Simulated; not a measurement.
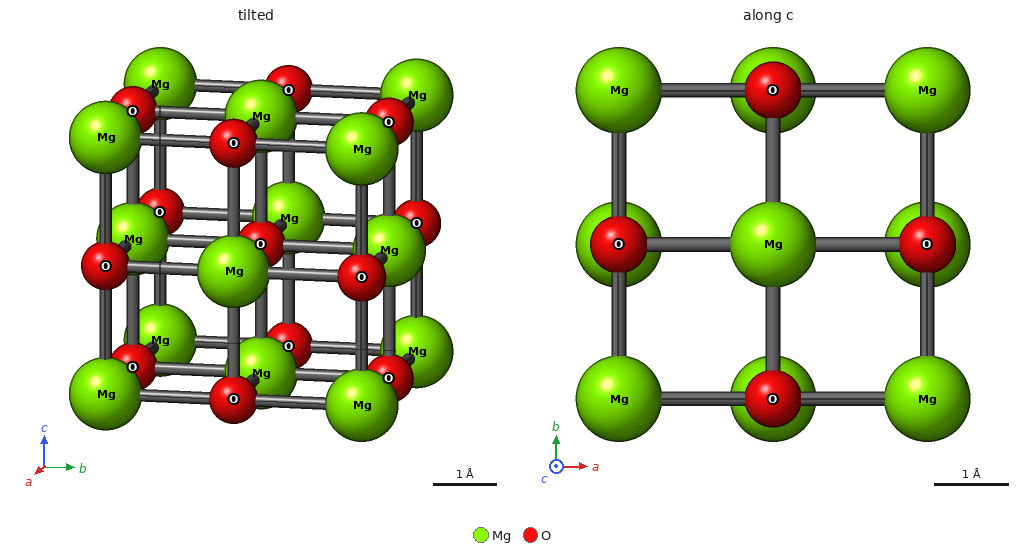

An orthographic ball-and-stick view of the structure, slightly off an axis and along the c axis. The conventional unit cell is outlined; an atom on or near a face, edge or corner is repeated at each equivalent position.

MgO, space group Fm-3m (No. 225), a = 4.18 Å, b = 4.18 Å, c = 4.18 Å, α = 90.00°, β = 90.00°, γ = 90.00°.

All computed values are from DFT PBE, scalar-relativistic, plane waves, PAW. Settings: wavefunction cutoff 420 eV, k-points about 0.26 Å⁻¹ apart, no spin polarisation.

What is the band gap, if any?

An insulator at this level, with a gap of 4.98 eV on the k-mesh (the true edges may lie between mesh points, so the gap can be somewhat smaller).

It goes back to a measured structure from the Crystallography Open Database. It was relaxed with the program, DFT PBE, scalar-relativistic, plane waves, PAW under a constraint or pressure on the cell, so some stress remains.

At this level of theory the cell isn't at rest (compressed, at 9 GPa), so its distances can differ from those at equilibrium, the more so the softer the solid.

Cost: the PBE cell relaxation behind this (2 atoms in its input) took 6.8 s of wall time on one thread of Arm Neoverse V1, with a peak memory of 0.26 GiB. Command: `dft run input.yaml --threads 1 --pin off --max-ram 3072MiB --backend cpu --events-out ev --progress --plain --runs-dir out`. The host was shared, so the time is rough. The program was a development build.
